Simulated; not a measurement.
# Single-point calculation, with input and output: C$_{2}$H$_{4}$OSi

C$_{2}$H$_{4}$OSi, computed with RKS wB97M-V/def2-TZVPP.

The geometry comes from this level: PBE0-D4/def2-TZVP.

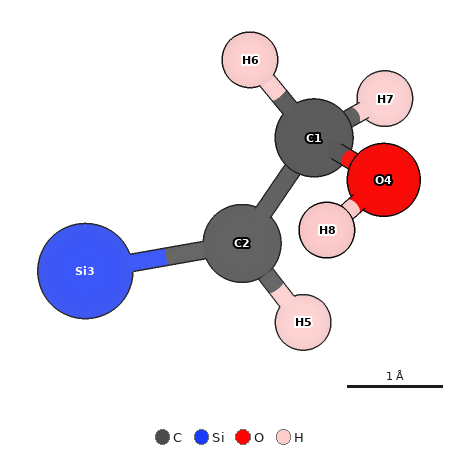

Fig. 1: The input geometry (ball-and-stick view, seen at a tilt; atoms are numbered from 1 in the order of the input). Bond lengths as drawn: C–C 1.50 Å, C–H 1.09 to 1.10 Å, C–O 1.42 Å, C–Si 1.71 Å and H–O 0.96 Å.

Input:
```yaml
crystal:
  periodic: [false, false, false]
  atoms:
    - {symbol: C, position_ang: [0.451788, -0.069578, 0.320770]}
    - {symbol: C, position_ang: [-0.442815, 0.627260, -0.657177]}
    - {symbol: Si, position_ang: [-1.624046, 1.855328, -0.534233]}
    - {symbol: O, position_ang: [0.232697, -1.468367, 0.349752]}
    - {symbol: H, position_ang: [-0.337216, 0.255073, -1.686988]}
    - {symbol: H, position_ang: [0.339167, 0.360612, 1.325073]}
    - {symbol: H, position_ang: [1.500248, 0.055443, 0.034264]}
    - {symbol: H, position_ang: [-0.716936, -1.603924, 0.418353]}
basis:
  gaussian: {orbitals: def2-TZVPP}
hamiltonian: {xc: {name: wB97M-V}}
```

Run as:
```bash
dft run in.yaml --threads 2 --pin off --events-out ev --progress --plain --max-ram 4352MiB
```

Log:
```
Functional definition: wB97M-V
  name "wB97M-V"
  cite "Mardirossian & Head-Gordon, J. Chem. Phys. 144, 214110 (2016) doi:10.1063/1.4952647"
  cite "Becke, J. Chem. Phys. 107, 8554 (1997) doi:10.1063/1.475007"
  cite "Vydrov & Van Voorhis, J. Chem. Phys. 133, 244103 (2010) doi:10.1063/1.3521275"
  # Of w^i u^j: cxij and so on, Table III.
  parameter omega = 0.3/bohr
  parameter cx = 0.15
  parameter cx01 = 1.007
  parameter cx10 = 0.259
  parameter css00 = 0.443
  parameter css04 = -1.437
  parameter css10 = -4.535
  parameter css20 = -3.390
  parameter css43 = 4.278
  parameter cos00 = 1.000
  parameter cos10 = 1.358
  parameter cos20 = 2.924
  parameter cos21 = -8.812
  parameter cos60 = -1.390
  parameter cos61 = 9.142
  parameter b = 6.0
  parameter c = 0.01
  gx(w, u) = 1 - cx + cx01*u + cx10*w
  gss(w, u) = css00 + css04*u^4 + css10*w + css20*w^2 + css43*w^4*u^3
  gos(w, u) = cos00 + cos10*w + (cos20 + cos21*u)*w^2 + (cos60 + cos61*u)*w^6
  exchange = spin_sum(e_x_unif_sr(omega)*gx(b97_w, b97_u_x)) + cx*exact_x_sr(omega) + exact_x_lr(omega)
  correlation = spin_sum(e_c_pw_mod_same_spin*gss(b97_w, b97_u_same))
      + integral(e_c_pw_mod_opposite_spin*gos(b97_w_opposite, b97_u_opposite)) + vv10(b, c)
1038 factors; their error is unknown
241 factors; integrals over basis functions are off by at most 2.2e-5 eV
mean field evaluation 1: about -12052.5263 eV, gradient 6.1e1 eV
mean field evaluation 2: about -12048.6665 eV, gradient 7.3e1 eV
mean field evaluation 4: about -12060.9581 eV, gradient 2.3e0 eV
mean field evaluation 8: about -12060.9744 eV, gradient 4.8e-1 eV
mean field evaluation 16: about -12060.9748 eV, gradient 1.2e-4 eV
mean field -12060.97478118 eV, -443.2326479860 hartree, gradient 4.7e-5 eV, S^2 0.000000; 0 other end points of the search recorded, 0 dependent functions left out
reference -12060.97482313 eV, -443.2326495277 hartree; 19, 19 occupied and 172, 172 virtual orbitals, 1038 factors
Total energy: -12060.97482313 eV, -443.2326495277 hartree
```

Key numbers:

| quantity | value |
| --- | --- |
| outcome | converged |
| total energy | −12060.9748 eV |
| SCF solution under orbital rotations | stable |
| hardware | 2 threads of Arm Neoverse V1, 23 GiB of memory available, shared host |
| wall time | 10 s (CPU time 19 s) |
| peak memory | 0.51 GiB |
